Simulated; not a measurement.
# Sc (P6_3/mmc): phonon-mediated transition temperature

What Tc do the phonons of Sc (P6_3/mmc) give, and how does it depend on μ*? The cell shown first is a relaxed one, from steps not shown here.

Method: DFT PBE, scalar-relativistic, plane waves, PseudoDojo norm-conserving pseudopotentials, in the first sound run; inputs show where later runs differ.

**1. The cell after earlier relaxation steps**

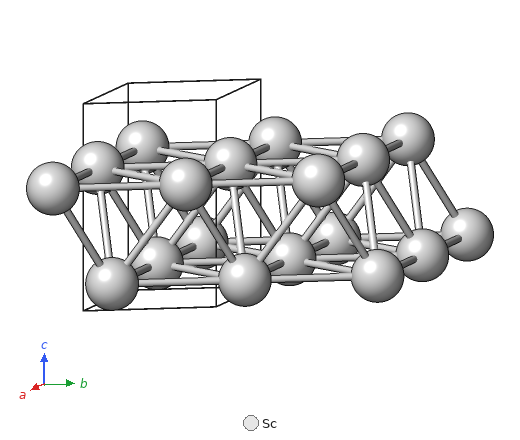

The starting structure, seen slightly off an axis (scandium white). 3×3×1 cells are drawn.

Structure file:

```cif
data_structure
_symmetry_space_group_name_H-M 'P 1'
_symmetry_Int_Tables_number 1
_cell_length_a 3.3198
_cell_length_b 3.3198
_cell_length_c 5.1617
_cell_angle_alpha 90.000
_cell_angle_beta 90.000
_cell_angle_gamma 120.000
_cell_volume 49.27
loop_
_atom_site_label
_atom_site_type_symbol
_atom_site_fract_x
_atom_site_fract_y
_atom_site_fract_z
_atom_site_occupancy
Sc1 Sc 0.33333 0.66667 0.25000 1
Sc2 Sc 0.66667 0.33333 0.75000 1
```

**2. Coupling and resistivity: PseudoDojo files**

The run that gives the couplings also evaluates McMillan's and Allen and Dynes's formulas and, where asked, the Eliashberg equations, over a range of μ*.

The input, input.yaml:

```yaml
crystal:
  lattice:
    - [3.3197811178, 0.0, 0.0]
    - [-1.6598905589, 2.875014783, 0.0]
    - [0.0, 0.0, 5.1617075785]
  atoms:
    - { symbol: Sc, position: [0.3333333333, 0.6666666667, 0.25] }
    - { symbol: Sc, position: [0.6666666667, 0.3333333333, 0.75] }
kpoints:
  mp_grid: { grid: [12, 12, 6] }
hamiltonian:
  xc: pbe
  pseudopotentials: { kind: nc, accuracy: standard }
scf:
  occupations: { method: methfessel_paxton, width: 0.2 }
output:
  eigenvalues: true
phonons:
  method: dfpt
  qmesh: [6, 6, 3]
  temperatures: { t_max: 1000, t_step: 50 }
  qpath:
    path:
      - [[0.0, 0.0, 0.0], [0.5, 0.0, 0.0], [0.33333333, 0.33333333, 0.0], [0.0, 0.0, 0.0], [0.0, 0.0, 0.5], [0.5, 0.0, 0.5], [0.33333333, 0.33333333, 0.5], [0.0, 0.0, 0.5]]
      - [[0.5, 0.0, 0.5], [0.5, 0.0, 0.0]]
    npoints: 6
  electrical_resistivity:
    mesh: [24, 24, 12]
    temperatures: [20.0, 50.0, 80.0, 100.0, 150.0, 200.0, 273.0, 300.0, 400.0, 500.0, 600.0, 800.0]
  superconductivity: { mesh: [24, 24, 12], eliashberg_equations: false }
```

Launch:

```
$ dft run input.yaml --threads 16 --pin off --max-ram 92160MiB --backend cuda --events-out ev --progress --plain --runs-dir out --max-vram 78GiB
```

Numbers of over 12 decimals in the logs are rounded to 6 here.

The log of the run:

```text
Engine: dft, aarch64-unknown-linux-gnu
Pseudopotentials: kind: nc
Pseudopotential: Sc, nc, valence charge 11, recommended cutoff 1061.244064 eV (normal), Sc.nc.paw (PseudoDojo's, or run here from an input of PseudoDojo's; its table is named by hamiltonian.pseudopotentials.accuracy)
Functional definition: PBE
  parameter kappa = 0.804
  parameter beta = 0.066725
  exchange = pbe_x(kappa = kappa, mu = beta*pi^2/3)
  correlation = pbe_c(beta = beta)
[...]
Crystal: 2 atoms, lattice volume = 49.266 Å³
Basis set: ecut = 1061.244064 eV, 3885 PW (Γ), exchange–correlation on 72×72×120 points (8 copies of the dense FFT grid, shifted against one another)
Bands: 15, of which v1, the nominal top of the filled ones, is band 11 counted from 1 (10 counted from 0)
Symmetry: 24 space group operations
k-points: 76 of 864
Non-local potential: Sc, projectors of the file, l = 0: 2, l = 1: 2, l = 2: 2
Initial density: superposition of atomic densities (chi_scale 0.1, normalization cell)
Initial wavefunctions: pseudopotential atomic-orbital guess
[...]
Functional: x = pbe(κ = 0.804, μ = 0.219515), c = pbe(β = 0.066725)
SCF iter   1: F=—  HF=-2633.862106 eV  |F-HF|=—  |Δ(HF+E_count)|=         —  Δρ=2.24e-2  dr2=3.28e-1  ethr=3.10e-3  ⟨swp⟩=3.1  Hψ=4284  notcnv=0
preconditioner: auto → none  [metal: Δε(μ)=0.035 eV  Ē_g=2.651 eV  σ=0.200 eV  W_gap=0.15  n_scr=8 (ndim 8)  ℏωp=13.0 eV  f_vac=0.000  D(μ)=4.18/eV (n_scr^D=42)  sad-step TF]
SCF iter   2: F=—  HF=-2633.786136 eV  |F-HF|=—  |Δ(HF+E_count)|=   7.60e-2  S|Δr|=    0.00e0  Δρ=1.14e-2  dr2=8.80e-2  ethr=1.49e-3  ⟨swp⟩=2.4  Hψ=2077  notcnv=0
[...]
SCF iter   9: F=-2633.767828 eV  HF=-2633.767828 eV  |F-HF|=4.55e-13  |Δ(HF+E_count)|=  5.00e-12  S|Δr|=    0.00e0  Δρ=1.61e-8  dr2=6.39e-14  ethr=1.00e-12  ⟨swp⟩=5.7  Hψ=5070  notcnv=0
SCF 1 converged in 9 iterations: F = -2633.767828 eV  dr2 = 6.39e-14
[...]
NSCF: frozen V_eff on 76 k-points, pencils in batches of 32, up to order 60
[...]
NSCF: frozen V_eff on 76 k-points
[...]
DFPT response loops at q = (0, 0, 0) (fractional): preconditioner auto → Kerker (q_TF=auto, 2.385 Å⁻¹) (partly filled bands, converged f_vac=0.000); β = 1.00, the filter's whole step (`scf.mixing.beta` (0.50) is not read by the response loops under this deck's `scf.mixing.preconditioner`; to damp them name `kerker` or `kerker_dos`, under which they read `scf.mixing.beta`, and type it under 1.00, their step now; both keys bind the ground state too); Anderson in place of MSR1; while a model of the screening serves, it and β = 1 on shorter waves in the place of filter and β
[...]
NSCF: frozen V_eff on 76 k-points
[...]
DFPT response loops at q = (0, 0, 0.333333) (fractional): mixed as the last ones told, above
[...]
DFPT response loops at q = (0, 0.166667, 0) (fractional): mixed as the last ones told, above
[...]
DFPT response loops at q = (0, 0.166667, 0.333333) (fractional): mixed as the last ones told, above
[...]
DFPT response loops at q = (0, 0.333333, 0) (fractional): mixed as the last ones told, above
[...]
DFPT response loops at q = (0, 0.333333, 0.333333) (fractional): mixed as the last ones told, above
[...]
DFPT response loops at q = (0, -0.5, 0) (fractional): mixed as the last ones told, above
[...]
DFPT response loops at q = (0, -0.5, 0.333333) (fractional): mixed as the last ones told, above
[...]
DFPT response loops at q = (0.166667, 0.166667, 0) (fractional): mixed as the last ones told, above
[...]
DFPT response loops at q = (0.166667, 0.166667, 0.333333) (fractional): mixed as the last ones told, above
[...]
DFPT response loops at q = (0.166667, 0.333333, 0) (fractional): mixed as the last ones told, above
[...]
DFPT response loops at q = (0.166667, 0.333333, 0.333333) (fractional): mixed as the last ones told, above
[...]
DFPT response loops at q = (0.333333, 0.333333, 0) (fractional): mixed as the last ones told, above
[...]
DFPT response loops at q = (0.333333, 0.333333, 0.333333) (fractional): mixed as the last ones told, above
[...]
SCF 2 converged in 9 iterations: F = -2633.767828 eV  dr2 = 8.22e-14
[...]
SCF converged after 9 iterations
[...]
Hall coefficient in a weak field at 50 K (a third of the trace): -6.136e-11 m³/C (as a tensor it moves by 26.9 % between the two finest meshes); by each state's relaxation time: -6.969e-11 m³/C; by a constant relaxation time: -3.862e-11 m³/C
  mean free path at 80 K (of a tensor a third of its trace): 17.9 nm by what each carries, 15.1 by the Fermi surface alone
  Hall coefficient in a weak field at 80 K (a third of the trace): -5.649e-11 m³/C (as a tensor it moves by 38.4 % between the two finest meshes); by each state's relaxation time: -5.974e-11 m³/C; by a constant relaxation time: -3.914e-11 m³/C
  mean free path at 100 K (of a tensor a third of its trace): 10.8 nm by what each carries, 9.52 by the Fermi surface alone
  Hall coefficient in a weak field at 100 K (a third of the trace): -5.256e-11 m³/C (as a tensor it moves by 42.2 % between the two finest meshes); by each state's relaxation time: -5.567e-11 m³/C; by a constant relaxation time: -3.927e-11 m³/C
  mean free path at 150 K (of a tensor a third of its trace): 5.41 nm by what each carries, 4.94 by the Fermi surface alone
  Hall coefficient in a weak field at 150 K (a third of the trace): -4.782e-11 m³/C (as a tensor it moves by 44.8 % between the two finest meshes); by each state's relaxation time: -5.137e-11 m³/C; by a constant relaxation time: -3.922e-11 m³/C
  mean free path at 200 K (of a tensor a third of its trace): 3.68 nm by what each carries, 3.39 by the Fermi surface alone
  Hall coefficient in a weak field at 200 K (a third of the trace): -4.700e-11 m³/C (as a tensor it moves by 43.4 % between the two finest meshes); by each state's relaxation time: -5.073e-11 m³/C; by a constant relaxation time: -3.887e-11 m³/C
  mean free path at 273 K (of a tensor a third of its trace): 2.55 nm by what each carries, 2.35 by the Fermi surface alone
  Hall coefficient in a weak field at 273 K (a third of the trace): -4.800e-11 m³/C (as a tensor it moves by 39.9 % between the two finest meshes); by each state's relaxation time: -5.183e-11 m³/C; by a constant relaxation time: -3.792e-11 m³/C
  mean free path at 300 K (of a tensor a third of its trace): 2.30 nm by what each carries, 2.12 by the Fermi surface alone
  Hall coefficient in a weak field at 300 K (a third of the trace): -4.857e-11 m³/C (as a tensor it moves by 38.6 % between the two finest meshes); by each state's relaxation time: -5.242e-11 m³/C; by a constant relaxation time: -3.745e-11 m³/C
  mean free path at 400 K (of a tensor a third of its trace): 1.69 nm by what each carries, 1.54 by the Fermi surface alone
  Hall coefficient in a weak field at 400 K (a third of the trace): -5.072e-11 m³/C (as a tensor it moves by 34.6 % between the two finest meshes); by each state's relaxation time: -5.463e-11 m³/C; by a constant relaxation time: -3.538e-11 m³/C
  mean free path at 500 K (of a tensor a third of its trace): 1.35 nm by what each carries, 1.21 by the Fermi surface alone
  Hall coefficient in a weak field at 500 K (a third of the trace): -5.267e-11 m³/C (as a tensor it moves by 31.4 % between the two finest meshes); by each state's relaxation time: -5.645e-11 m³/C; by a constant relaxation time: -3.318e-11 m³/C
  mean free path at 600 K (of a tensor a third of its trace): 1.12 nm by what each carries, 1.00 by the Fermi surface alone
  Hall coefficient in a weak field at 600 K (a third of the trace): -5.481e-11 m³/C (as a tensor it moves by 28.4 % between the two finest meshes); by each state's relaxation time: -5.804e-11 m³/C; by a constant relaxation time: -3.128e-11 m³/C
  mean free path at 800 K (of a tensor a third of its trace): 0.851 nm by what each carries, 0.740 by the Fermi surface alone
  Hall coefficient in a weak field at 800 K (a third of the trace): -6.055e-11 m³/C (as a tensor it moves by 22.2 % between the two finest meshes); by each state's relaxation time: -6.113e-11 m³/C; by a constant relaxation time: -2.893e-11 m³/C
  the resistivity times a path that all electrons share, by the Fermi surface of the deck's mesh alone (a third of the trace): 1.115e-15 Ω·m²
  not converged in the mesh (λ; λ_tr; the resistivity at 20 K by 9.89 %; the resistivity at 50 K by 5.97 %; the resistivity at 80 K by 6.51 %; the resistivity at 100 K by 6.59 %; the resistivity at 150 K by 6.55 %; the resistivity at 200 K by 6.53 %; the resistivity at 273 K by 6.53 %; the resistivity at 300 K by 6.51 %; the resistivity at 400 K by 6.37 %; the resistivity at 500 K by 6.10 %; the resistivity at 600 K  [...]
  vibrations of 108 cells: unjudged by the run; compare a larger repeat
  the changes of the potential over all sites missed a rigid shift's by 0.00 % (the site terms' by 0.00 %)
  at the force constants' own smearing the fine mesh and the k-points of their solves give squared frequencies that differ by 1.7 % of the larger at the most, at (0, -0.5, 0)
--- Superconductivity: potentials and phonons of a 6×6×3 supercell ---
  pairing by harmonic phonons, in the closed forms alone; spin fluctuations are left out, and so is spin–orbit coupling
           mesh         λ    ħω_log (meV)  μ* declared at (meV)
       24×24×12    0.4793          17.012               18.484
        12×12×6    0.4633          17.077               18.510
          6×6×3    0.4589          17.365               18.672
  λ by the species' shares of the modes' patterns: Sc 0.4793
  transition temperature on the deck's mesh (K), isotropic and anisotropic, restricted to the Fermi surface (FSR) and over the full bandwidth (FBW), and the last with the density of states resolved in a narrower window:
        μ*   McMillan   Allen–Dynes      iso. FSR      iso. FBW    aniso. FSR    aniso. FBW  narrow window
      0.08      2.736         2.794             -             -             -             -              -
      0.10      2.019         2.058             -             -             -             -              -
      0.12      1.419         1.444             -             -             -             -              -
      0.13      1.163         1.183             -             -             -             -              -
      0.14      0.938         0.953             -             -             -             -              -
      0.16      0.573         0.581             -             -             -             -              -
      0.20      0.151         0.153             -             -             -             -              -
  not judged without the Eliashberg equations: between neighbouring meshes, the two finest first, λ moves by 3.34 % and 0.95 %
  vibrations of 108 cells: unjudged by the run; compare a larger repeat
  the changes of the potential over all sites missed a rigid shift's by 0.00 % (the site terms' by 0.00 %)
  at the force constants' own smearing the fine mesh and the k-points of their solves give squared frequencies that differ by 1.7 % of the larger at the most, at (0, -0.5, 0)
```

The job ended after 1.8 min (1 × NVIDIA GB200 with 16 threads of Arm Neoverse V2, shared host; peak memory 9.6 GiB).

This step gave:

- volume per atom: 24.63 Å³/atom
- metallic on mesh: yes
- gap on the k-mesh: 0 eV
- zero-point energy: 0.05829 eV/cell
- share of imaginary modes in the plain interpolation between solved wavevectors: 0
- highest frequency, solved or plainly interpolated: 228.9 cm⁻¹
- Debye temperature (second moment): 301 K
- resistivity at 300 K: 52.18 μΩ cm, mean of the axes
- coupling constant λ: 0.4793
- density of states at the Fermi level: 2.023 states/eV a spin and cell
- log mean phonon energy ħω_log: 17.01 meV
- transport coupling constant λ_tr: 0.55, 0.55, 0.5405 (xx, yy, zz)
- Drude plasma energy: 3.087, 3.087, 4.835 eV (xx, yy, zz)
- resistivity times mean free path: 14.1, 14.1, 5.237 × 10⁻¹⁶ Ω m² (xx, yy, zz)
- second-moment phonon energy ħω₂: 18.48 meV
- coupling λ by branch: 0.131, 0.1, 0.0697, 0.0704, 0.0645, 0.0434 (branches by rank of frequency)

Transition temperatures:

```
  μ*  McMillan Tc (K)  Allen–Dynes Tc (K)
0.08             2.74                2.79
 0.1             2.02                2.06
0.12             1.42                1.44
0.13             1.16                1.18
0.14            0.938               0.953
0.16            0.573               0.581
 0.2            0.151               0.153
```

**3. Electron–phonon run: finite displacements**

Finite displacements in a supercell are the other road to force constants and couplings; here with the base functional.

This step: DFT PBE, scalar-relativistic, plane waves, PAW; PAW set soft_1.

input.yaml, as its differences from that of step 2:

```diff
@@ -2,5 +2,5 @@
   lattice:
-    - [3.3197811178, 0.0, 0.0]
-    - [-1.6598905589, 2.875014783, 0.0]
-    - [0.0, 0.0, 5.1617075785]
+    - [3.3193437651, 0.0, 0.0]
+    - [-1.6596718825, 2.8746360244, 0.0]
+    - [0.0, 0.0, 5.1607404262]
   atoms:
@@ -12,3 +12,3 @@
   xc: pbe
-  pseudopotentials: { kind: nc, accuracy: standard }
+  pseudopotentials: { kind: paw, paw: { folder: soft_1 } }
 scf:
@@ -18,4 +18,4 @@
 phonons:
-  method: dfpt
-  qmesh: [6, 6, 3]
+  method: fd
+  supercell: [6, 6, 3]
   temperatures: { t_max: 1000, t_step: 50 }
```

The log of the run:

```text
[...]
Crystal: 216 atoms, lattice volume = 5318.276 Å³
Basis set: ecut = 420 eV, 104019 PW (Γ), exchange–correlation on 270×270×216 points (8 copies of the dense FFT grid, shifted against one another)
Bands: 1620, of which v1, the nominal top of the filled ones, is band 1188 counted from 1 (1187 counted from 0)
Symmetry: 2592 space group operations
k-points: 4 of 8
[...]
SCF iter   1: F=—  HF=-461335.239960 eV  |F-HF|=—  |Δ(HF+E_count)|=         —  Δρ=2.16e-8  dr2=1.50e-11  ethr=1.00e-12  ⟨swp⟩=3.0  Hψ=16287  notcnv=0
[...]
SCF iter   2: F=-461335.239960 eV  HF=-461335.239960 eV  |F-HF|=9.90e-10  |Δ(HF+E_count)|=  3.49e-10  S|Δr|=    0.00e0  Δρ=1.09e-8  dr2=4.09e-12  ethr=1.00e-12  ⟨swp⟩=2.0  Hψ=11308  notcnv=0
SCF 1 converged in 2 iterations: F = -461335.239960 eV  dr2 = 4.09e-12
[...]
Symmetry: 1 space group operations
k-points: 8
[...]
iter 1 solved again at ethr=8.94e-9 eV; its pass at ethr=3.10e-3 eV (dr2=2.13e-4 eV) is discarded
[...]
SCF iter   2: F=—  HF=-461335.243702 eV  |F-HF|=—  |Δ(HF+E_count)|=   5.59e-3  S|Δr|=    0.00e0  Δρ=7.97e-6  dr2=2.11e-5  ethr=8.68e-9  ⟨swp⟩=1.0  Hψ=12960  notcnv=0
[...]
SCF iter   8: F=-461335.239946 eV  HF=-461335.239946 eV  |F-HF|=1.75e-10  |Δ(HF+E_count)|=  4.66e-10  S|Δr|=    0.00e0  Δρ=3.03e-9  dr2=1.66e-12  ethr=1.00e-12  ⟨swp⟩=3.4  Hψ=33232  notcnv=0
SCF 2 converged in 8 iterations: F = -461335.239946 eV  dr2 = 1.66e-12
[...]
Crystal: 2 atoms, lattice volume = 49.243 Å³
Basis set: ecut = 420 eV, 965 PW (Γ), exchange–correlation on 48×48×72 points (8 copies of the dense FFT grid, shifted against one another)
Bands: 15, of which v1, the nominal top of the filled ones, is band 11 counted from 1 (10 counted from 0)
[...]
SCF iter   1: F=—  HF=-4271.732403 eV  |F-HF|=—  |Δ(HF+E_count)|=         —  Δρ=2.32e-2  dr2=3.54e-1  ethr=3.10e-3  ⟨swp⟩=3.3  Hψ=4174  notcnv=0
[...]
SCF iter   2: F=—  HF=-4271.658293 eV  |F-HF|=—  |Δ(HF+E_count)|=   7.41e-2  S|Δr|=    0.00e0  Δρ=1.37e-2  dr2=1.31e-1  ethr=1.61e-3  ⟨swp⟩=2.0  Hψ=1991  notcnv=0
[...]
SCF iter   5: F=—  HF=-4271.622592 eV  |F-HF|=—  |Δ(HF+E_count)|=   5.55e-5  S|Δr|=    0.00e0  Δρ=1.42e-5  dr2=7.81e-8  ethr=6.00e-9  ⟨swp⟩=2.0  Hψ=1644  notcnv=0
[...]
SCF 3 converged in 7 iterations: F = -4271.622592 eV  dr2 = 3.16e-11
[...]
SCF converged after 2 iterations
[...]
vibrations of 108 cells: unjudged by the run; compare a larger repeat
[...]
--- Superconductivity: potentials and phonons of a 6×6×3 supercell ---
[...]
mesh         λ    ħω_log (meV)  μ* declared at (meV)
       24×24×12    0.4808          17.009               18.477
        12×12×6    0.4646          17.072               18.502
          6×6×3    0.4599          17.359               18.663
  λ by the species' shares of the modes' patterns: Sc 0.4808
[...]
0.08      2.766         2.825             -             -             -             -              -
      0.10      2.045         2.084             -             -             -             -              -
      0.12      1.440         1.466             -             -             -             -              -
      0.13      1.183         1.203             -             -             -             -              -
      0.14      0.955         0.970             -             -             -             -              -
      0.16      0.585         0.594             -             -             -             -              -
      0.20      0.156         0.158             -             -             -             -              -
[...]
vibrations of 108 cells: unjudged by the run; compare a larger repeat
[...]
```

Wall time 2.4 min (1 × NVIDIA GB200 with 16 threads); peak memory 14 GiB; 18 min of CPU time.

This step gave:

| Quantity | Value |
| --- | --- |
| volume per atom | 24.62 Å³/atom |
| zero-point energy | 0.05825 eV/cell |
| highest frequency, solved or plainly interpolated | 228.6 cm⁻¹ |
| resistivity at 300 K | 52.28 μΩ cm, mean of the axes |
| coupling constant λ | 0.4808 |
| density of states at the Fermi level | 2.022 states/eV a spin and cell |
| transport coupling constant λ_tr | 0.5515, 0.5515, 0.5422 (xx, yy, zz) |
| Drude plasma energy | 3.088, 3.088, 4.838 eV (xx, yy, zz) |
| resistivity times mean free path | 14.09, 14.09, 5.234 × 10⁻¹⁶ Ω m² (xx, yy, zz) |
| coupling λ by branch | 0.132, 0.1, 0.07, 0.0706, 0.0647, 0.0436 (branches by rank of frequency) |

Transition temperatures:

```
  μ*  McMillan Tc (K)  Allen–Dynes Tc (K)
0.08             2.77                2.82
 0.1             2.04                2.08
0.12             1.44                1.47
0.13             1.18                 1.2
0.14            0.955                0.97
0.16            0.585               0.594
 0.2            0.156               0.158
```

(Part 1 of 2 ends here.)

[Logs are printed without paths, hosts, clocks, repeated set-up lines and the standing remarks that a program may print on its own settings, such as how far it seeks lower states.]

[Hosts, paths, dates, database ids (printed as entryN), source tags and the programs' standing remarks are cut or masked in the printed files.]
